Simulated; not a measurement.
# Counting the atoms in a cell of TiO₂

TiO₂ (space group Pa3̄, No. 205), a = 4.844 Å. The picture shows the structure after relaxing cell and atoms with PBEsol.

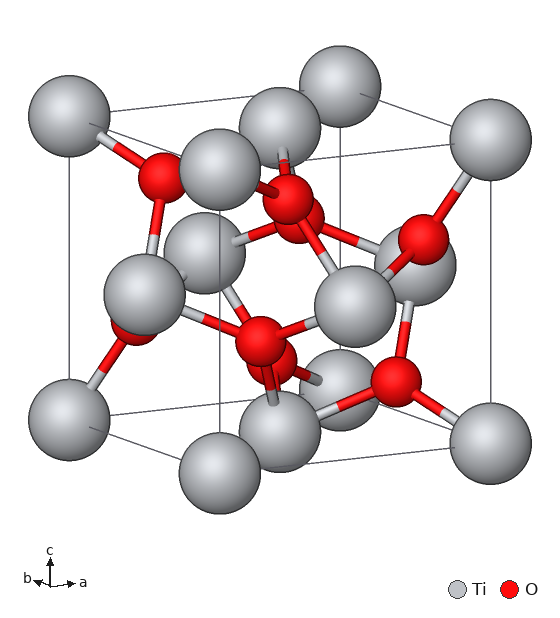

An atom on a face belongs half to this cell, one on an edge a quarter and one at a corner an eighth, since the neighbouring cells share it. That gives:

| element | place | drawn | share of each | atoms |
| --- | --- | --- | --- | --- |
| Ti | at a corner | 8 | 1/8 | 1 |
| Ti | on a face | 6 | 1/2 | 3 |
| O | inside | 8 | 1 | 8 |

So the cell holds 4 Ti and 8 O, which is four formula units of TiO₂.

Its volume is 113.66 Å³ and the atoms in it weigh 319.46 u, so the density is 319.46 × 1.6605 / 113.66 = 4.67 g/cm³.

This is not the usual form of TiO₂, which has the space group P4₂/mnm.

The run (cell relaxation, PBEsol, TiO2, 12 atoms, k-mesh 6×6×6, cutoff 600 eV) took 7 s on 8 threads of Arm Neoverse V2, shared host.
